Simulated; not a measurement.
# C₃H₈OSi: one molecule under many settings

Aim: run C₃H₈OSi under a spread of inputs, and see what each costs and gives.

The runs use an electronic-structure code, Gaussian basis; the settings change from run to run.

### Step 1. The molecule

The structure was relaxed beforehand with PBE0-D4 in a triple-zeta def2 set.

SMILES `C1CO[SiH2]C1`, 13 atoms, charge 0, spin multiplicity 1.

Atoms are counted from 1 here; the program's logs count them from 0.

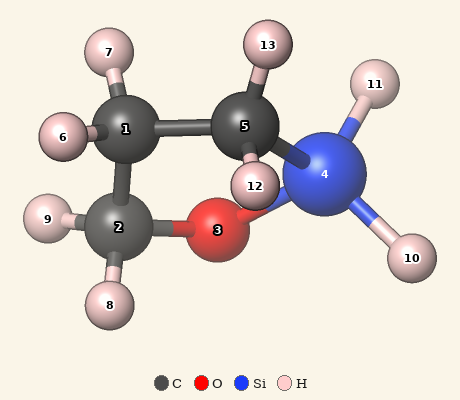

The geometry (carbon dark grey, oxygen red, silicon blue, hydrogen pink); atoms are numbered from 1 in the order of the file.

### Step 2. r2SCANh/aug-pcseg-2

Input file in.yaml:

```yaml
crystal:
  periodic: [false, false, false]
  atoms:
    - {symbol: C, position_ang: [-0.915006, 0.333414, 0.568606]}
    - {symbol: C, position_ang: [-0.001635, -0.713472, 1.201553]}
    - {symbol: O, position_ang: [0.706197, -1.390499, 0.170424]}
    - {symbol: Si, position_ang: [0.884924, -0.445405, -1.181654]}
    - {symbol: C, position_ang: [-0.132970, 1.010196, -0.567980]}
    - {symbol: H, position_ang: [-1.269293, 1.045923, 1.318683]}
    - {symbol: H, position_ang: [-1.794628, -0.170720, 0.156100]}
    - {symbol: H, position_ang: [0.716458, -0.237172, 1.882308]}
    - {symbol: H, position_ang: [-0.566676, -1.453431, 1.773786]}
    - {symbol: H, position_ang: [2.315908, -0.132966, -1.442391]}
    - {symbol: H, position_ang: [0.334261, -1.141021, -2.375591]}
    - {symbol: H, position_ang: [0.528810, 1.790009, -0.178938]}
    - {symbol: H, position_ang: [-0.785849, 1.470646, -1.310106]}
basis:
  gaussian: {orbitals: aug-pcseg-2}
hamiltonian: {xc: {name: r2SCANh}}
output: {forces: true}
```

The run is started by

```bash
> dft run in.yaml --threads 4 --pin off --events-out ev --progress --plain --max-ram 10444MiB
```

The program printed:

```text
Functional definition: r2SCANh
  name "r2SCANh"
  cite "Bursch, Neugebauer, Ehlert & Grimme, J. Chem. Phys. 156, 134105 (2022) doi:10.1063/5.0086040"
  cite "Furness, Kaplan, Ning, Perdew & Sun, J. Phys. Chem. Lett. 11, 8208 (2020) doi:10.1021/acs.jpclett.0c02405"
  cite "Furness, Kaplan, Ning, Perdew & Sun, J. Phys. Chem. Lett. 11, 9248 (2020) doi:10.1021/acs.jpclett.0c03077"
  parent r2scan
  parameter a = 0.1
  parameter k0 = 0.174
  parameter k1 = 0.065
  parameter a1 = 4.9479
  exchange = (1 - a)*r2scan_x(k0 = k0, k1 = k1, a1 = a1) + a*exact_x
  correlation = r2scan_c
1629 factors; their error is unknown
mean field evaluation 1: about -13153.1197 eV, gradient 7.5e1 eV
mean field evaluation 2: about -13135.6496 eV, gradient 1.1e2 eV
mean field evaluation 4: about -13165.4224 eV, gradient 9.2e0 eV
mean field evaluation 8: about -13165.5812 eV, gradient 3.0e-1 eV
mean field evaluation 16: about -13165.5526 eV, gradient 8.7e-3 eV
mean field -13165.55256014 eV, -483.8251326532 hartree, gradient 4.4e-5 eV, S^2 0.000000; 0 other end points of the search recorded, 0 dependent functions left out
the calculation of the forces begins
reference -13165.55258233 eV, -483.8251334685 hartree; 24, 24 occupied and 394, 394 virtual orbitals, 1629 factors
Total energy: -13165.55258233 eV, -483.8251334685 hartree
Atom 0 at    -0.915006     0.333414     0.568606 Å, force    -0.168767     0.017724     0.046907 eV/Å
Atom 1 at    -0.001635    -0.713472     1.201553 Å, force    -0.067208     0.017834     0.274415 eV/Å
Atom 2 at     0.706197    -1.390499     0.170424 Å, force     0.075723    -0.021773    -0.177284 eV/Å
Atom 3 at     0.884924    -0.445405    -1.181654 Å, force     0.021233    -0.036135    -0.009267 eV/Å
Atom 4 at    -0.132970     1.010196    -0.567980 Å, force     0.066401     0.091703    -0.111098 eV/Å
Atom 5 at    -1.269293     1.045923     1.318683 Å, force     0.029689    -0.063205    -0.057292 eV/Å
Atom 6 at    -1.794628    -0.170720     0.156100 Å, force     0.072991     0.037030     0.031628 eV/Å
Atom 7 at     0.716458    -0.237172     1.882308 Å, force    -0.046735    -0.035159    -0.063004 eV/Å
Atom 8 at    -0.566676    -1.453431     1.773786 Å, force     0.060747     0.062372    -0.051849 eV/Å
Atom 9 at     2.315908    -0.132966    -1.442391 Å, force    -0.065684    -0.016613     0.011570 eV/Å
Atom 10 at     0.334261    -1.141021    -2.375591 Å, force     0.025841     0.029491     0.055711 eV/Å
Atom 11 at     0.528810     1.790009    -0.178938 Å, force    -0.059272    -0.056878    -0.022146 eV/Å
Atom 12 at    -0.785849     1.470646    -1.310106 Å, force     0.055040    -0.026391     0.071710 eV/Å
Dipole moment:    -0.205991     0.320945     0.095932 e Å
```

Wall time 20 s (4 threads of Arm Neoverse V1, shared host); peak memory 2 GiB.

Largest force 0.283 eV/Å, dipole 1.89 D.

### Step 3. wPBEh/6-31G*

in.yaml: that of step 2 with these lines changed.

```diff
@@ -17,4 +17,3 @@
 basis:
-  gaussian: {orbitals: aug-pcseg-2}
-hamiltonian: {xc: {name: r2SCANh}}
-output: {forces: true}
+  gaussian: {orbitals: "6-31G*"}
+hamiltonian: {xc: {name: wPBEh}}
```

Same command.

The program printed:

```text
Functional definition: wPBEh
  name "wPBEh"
  cite "Heyd, Scuseria & Ernzerhof, J. Chem. Phys. 118, 8207 (2003) doi:10.1063/1.1564060"
  cite "Krukau, Vydrov, Izmaylov & Scuseria, J. Chem. Phys. 125, 224106 (2006) doi:10.1063/1.2404663"
  cite "Heyd & Scuseria, J. Chem. Phys. 120, 7274 (2004) doi:10.1063/1.1668634"
  cite "Ernzerhof & Perdew, J. Chem. Phys. 109, 3313 (1998) doi:10.1063/1.476928"
  cite "Perdew, Burke & Ernzerhof, Phys. Rev. Lett. 77, 3865 (1996) doi:10.1103/PhysRevLett.77.3865"
  parent pbe
  parameter a = 0.25
  parameter omega = 0.11/bohr
  exchange = wpbe_x - a*pbe_x_sr(omega) + a*exact_x_sr(omega)
  correlation = pbe_c
981 factors; integrals over basis functions are off by at most 9.3e-4 eV
130 factors; integrals over basis functions are off by at most 2.9e-7 eV
mean field evaluation 1: about -13150.8960 eV, gradient 5.6e1 eV
mean field evaluation 2: about -13144.1562 eV, gradient 7.9e1 eV
mean field evaluation 4: about -13157.5090 eV, gradient 4.4e0 eV
mean field evaluation 8: about -13157.8824 eV, gradient 2.5e-1 eV
mean field evaluation 16: about -13157.8825 eV, gradient 8.5e-5 eV
mean field -13157.88254213 eV, -483.5432646900 hartree, gradient 1.9e-5 eV, S^2 0.000000; 0 other end points of the search recorded, 0 dependent functions left out
reference -13157.88257174 eV, -483.5432657783 hartree; 24, 24 occupied and 71, 71 virtual orbitals, 981 factors
Total energy: -13157.88257174 eV, -483.5432657783 hartree
```

Wall time 1.3 s (4 threads of Arm Neoverse V1, shared host).

### Step 4. PBE0/6-31++G**

Options: D3(BJ) dispersion.

in.yaml: that of step 3 with these lines changed.

```diff
@@ -17,3 +17,4 @@
 basis:
-  gaussian: {orbitals: "6-31G*"}
-hamiltonian: {xc: {name: wPBEh}}
+  gaussian: {orbitals: "6-31++G**"}
+hamiltonian: {xc: {name: PBE0}, dispersion: d3bj}
+output: {forces: true}
```

Same command.

The program printed:

```text
Functional definition: PBE0
  name "PBE0"
  cite "Adamo & Barone, J. Chem. Phys. 110, 6158 (1999) doi:10.1063/1.478522"
  cite "Perdew, Burke & Ernzerhof, Phys. Rev. Lett. 77, 3865 (1996) doi:10.1103/PhysRevLett.77.3865"
  parent pbe
  parameter a = 0.25
  parameter kappa = 0.804
  parameter beta = 0.06672455060314922
  exchange = (1 - a)*pbe_x(kappa = kappa, mu = beta*pi^2/3) + a*exact_x
  correlation = pbe_c(beta = beta)
1322 factors; integrals over basis functions are off by at most 1.4e-3 eV
mean field evaluation 1: about -13146.1622 eV, gradient 7.0e1 eV
mean field evaluation 2: about -13134.7683 eV, gradient 9.9e1 eV
mean field evaluation 4: about -13157.1636 eV, gradient 7.0e0 eV
mean field evaluation 8: about -13157.4868 eV, gradient 2.6e-1 eV
mean field evaluation 16: about -13157.4870 eV, gradient 6.2e-5 eV
mean field -13157.48695552 eV, -483.5287271505 hartree, gradient 6.2e-5 eV, S^2 0.000000; 0 other end points of the search recorded, 0 dependent functions left out
the calculation of the forces begins
reference -13157.48703404 eV, -483.5287300358 hartree; 24, 24 occupied and 123, 123 virtual orbitals, 1322 factors
Total energy: -13157.73844717 eV, -483.5379692980 hartree
Atom 0 at    -0.915006     0.333414     0.568606 Å, force    -0.052119     0.013471    -0.015970 eV/Å
Atom 1 at    -0.001635    -0.713472     1.201553 Å, force    -0.020161     0.012259     0.109104 eV/Å
Atom 2 at     0.706197    -1.390499     0.170424 Å, force    -0.014496    -0.400935     0.389342 eV/Å
Atom 3 at     0.884924    -0.445405    -1.181654 Å, force     0.163781     0.187466    -0.534921 eV/Å
Atom 4 at    -0.132970     1.010196    -0.567980 Å, force    -0.013156     0.077692     0.015243 eV/Å
Atom 5 at    -1.269293     1.045923     1.318683 Å, force    -0.031288     0.057705     0.058714 eV/Å
Atom 6 at    -1.794628    -0.170720     0.156100 Å, force    -0.071989    -0.030351    -0.031330 eV/Å
Atom 7 at     0.716458    -0.237172     1.882308 Å, force     0.061464     0.027737     0.033964 eV/Å
Atom 8 at    -0.566676    -1.453431     1.773786 Å, force    -0.021699    -0.056434     0.033283 eV/Å
Atom 9 at     2.315908    -0.132966    -1.442391 Å, force     0.031845     0.016974    -0.005070 eV/Å
Atom 10 at     0.334261    -1.141021    -2.375591 Å, force    -0.016179    -0.010200    -0.028174 eV/Å
Atom 11 at     0.528810     1.790009    -0.178938 Å, force     0.043704     0.064849     0.035149 eV/Å
Atom 12 at    -0.785849     1.470646    -1.310106 Å, force    -0.059706     0.039767    -0.059334 eV/Å
Dipole moment:    -0.217625     0.360037     0.085132 e Å
```

It took 2.7 s on 4 threads of Arm Neoverse V1, shared host.

Largest force 0.590 eV/Å, dipole 2.06 D.

### Step 5. SPW92/ANO-RCC-VTZP

in.yaml: that of step 4 with these lines changed.

```diff
@@ -17,4 +17,4 @@
 basis:
-  gaussian: {orbitals: "6-31++G**"}
-hamiltonian: {xc: {name: PBE0}, dispersion: d3bj}
+  gaussian: {orbitals: ANO-RCC-VTZP}
+hamiltonian: {xc: {name: SPW92}}
 output: {forces: true}
```

Launched as before.

The program printed:

```text
Functional definition: SPW92
  name "SPW92"
  cite "Dirac, Proc. Camb. Phil. Soc. 26, 376 (1930) doi:10.1017/S0305004100016108"
  cite "Slater, Phys. Rev. 81, 385 (1951) doi:10.1103/PhysRev.81.385"
  cite "Perdew & Wang, Phys. Rev. B 45, 13244 (1992) doi:10.1103/PhysRevB.45.13244"
  exchange = slater_x
  correlation = pw_c
1658 factors; their error is unknown
mean field evaluation 1: about -13095.6386 eV, gradient 8.5e1 eV
mean field evaluation 2: about -13035.7582 eV, gradient 1.8e2 eV
mean field evaluation 4: about -13110.9007 eV, gradient 2.3e1 eV
mean field evaluation 8: about -13111.8431 eV, gradient 7.1e-2 eV
mean field evaluation 16: about -13111.7883 eV, gradient 6.0e-5 eV
mean field -13111.78825708 eV, -481.8493309583 hartree, gradient 6.0e-5 eV, S^2 0.000000; 0 other end points of the search recorded, 0 dependent functions left out
the calculation of the forces begins
reference -13111.78832301 eV, -481.8493333812 hartree; 24, 24 occupied and 242, 242 virtual orbitals, 1658 factors
Total energy: -13111.78832301 eV, -481.8493333812 hartree
Relativity: scalar
Atom 0 at    -0.915006     0.333414     0.568606 Å, force     0.536187    -0.136773    -0.188030 eV/Å
Atom 1 at    -0.001635    -0.713472     1.201553 Å, force    -0.099839     0.170823    -0.500423 eV/Å
Atom 2 at     0.706197    -1.390499     0.170424 Å, force    -0.105586    -0.033003     0.203629 eV/Å
Atom 3 at     0.884924    -0.445405    -1.181654 Å, force    -0.158256     0.257582     0.037234 eV/Å
Atom 4 at    -0.132970     1.010196    -0.567980 Å, force    -0.043091    -0.461011     0.260032 eV/Å
Atom 5 at    -1.269293     1.045923     1.318683 Å, force    -0.075523     0.184082     0.193501 eV/Å
Atom 6 at    -1.794628    -0.170720     0.156100 Å, force    -0.219367    -0.145162    -0.107331 eV/Å
Atom 7 at     0.716458    -0.237172     1.882308 Å, force     0.205595     0.152217     0.181753 eV/Å
Atom 8 at    -0.566676    -1.453431     1.773786 Å, force    -0.158139    -0.208331     0.151300 eV/Å
Atom 9 at     2.315908    -0.132966    -1.442391 Å, force     0.167133     0.036459    -0.008125 eV/Å
Atom 10 at     0.334261    -1.141021    -2.375591 Å, force    -0.071647    -0.098372    -0.120915 eV/Å
Atom 11 at     0.528810     1.790009    -0.178938 Å, force     0.177617     0.180728     0.094046 eV/Å
Atom 12 at    -0.785849     1.470646    -1.310106 Å, force    -0.155084     0.100763    -0.196671 eV/Å
Dipole moment:    -0.215666     0.331176     0.099875 e Å
```

It took 5.5 s on 4 threads of Arm Neoverse V1, shared host.

Largest force 0.584 eV/Å, dipole 1.96 D.

### Step 6. SPW92/def2-TZVPD

in.yaml: that of step 5 with these lines changed.

```diff
@@ -17,3 +17,3 @@
 basis:
-  gaussian: {orbitals: ANO-RCC-VTZP}
+  gaussian: {orbitals: def2-TZVPD}
 hamiltonian: {xc: {name: SPW92}}
```

The command is unchanged.

The program printed:

```text
Functional definition: SPW92
  name "SPW92"
  cite "Dirac, Proc. Camb. Phil. Soc. 26, 376 (1930) doi:10.1017/S0305004100016108"
  cite "Slater, Phys. Rev. 81, 385 (1951) doi:10.1103/PhysRev.81.385"
  cite "Perdew & Wang, Phys. Rev. B 45, 13244 (1992) doi:10.1103/PhysRevB.45.13244"
  exchange = slater_x
  correlation = pw_c
1389 factors; their error is unknown
mean field evaluation 1: about -13076.0985 eV, gradient 8.6e1 eV
mean field evaluation 2: about -13013.6498 eV, gradient 1.8e2 eV
mean field evaluation 4: about -13091.6783 eV, gradient 2.4e1 eV
mean field evaluation 8: about -13092.6738 eV, gradient 6.9e-2 eV
mean field evaluation 16: about -13092.6220 eV, gradient 2.7e-4 eV
mean field -13092.62204577 eV, -481.1449856841 hartree, gradient 1.7e-5 eV, S^2 0.000000; 0 other end points of the search recorded, 0 dependent functions left out
the calculation of the forces begins
reference -13092.62209894 eV, -481.1449876380 hartree; 24, 24 occupied and 242, 242 virtual orbitals, 1389 factors
Total energy: -13092.62209894 eV, -481.1449876380 hartree
Atom 0 at    -0.915006     0.333414     0.568606 Å, force     0.583764    -0.146362    -0.197954 eV/Å
Atom 1 at    -0.001635    -0.713472     1.201553 Å, force    -0.105045     0.177563    -0.548500 eV/Å
Atom 2 at     0.706197    -1.390499     0.170424 Å, force    -0.089892     0.059268     0.086081 eV/Å
Atom 3 at     0.884924    -0.445405    -1.181654 Å, force    -0.179968     0.177876     0.168215 eV/Å
Atom 4 at    -0.132970     1.010196    -0.567980 Å, force    -0.036542    -0.521276     0.267798 eV/Å
Atom 5 at    -1.269293     1.045923     1.318683 Å, force    -0.091419     0.210469     0.221248 eV/Å
Atom 6 at    -1.794628    -0.170720     0.156100 Å, force    -0.247884    -0.160804    -0.120622 eV/Å
Atom 7 at     0.716458    -0.237172     1.882308 Å, force     0.227372     0.166715     0.204447 eV/Å
Atom 8 at    -0.566676    -1.453431     1.773786 Å, force    -0.181407    -0.232367     0.177311 eV/Å
Atom 9 at     2.315908    -0.132966    -1.442391 Å, force     0.175848     0.041495    -0.011870 eV/Å
Atom 10 at     0.334261    -1.141021    -2.375591 Å, force    -0.076147    -0.099467    -0.131006 eV/Å
Atom 11 at     0.528810     1.790009    -0.178938 Å, force     0.200197     0.207140     0.106213 eV/Å
Atom 12 at    -0.785849     1.470646    -1.310106 Å, force    -0.178879     0.119749    -0.221360 eV/Å
Dipole moment:    -0.211700     0.323482     0.100582 e Å
```

Wall time 2.3 s (4 threads of Arm Neoverse V1, shared host).

Largest force 0.634 eV/Å, dipole 1.92 D.

(Continued in part 2 of 2.)
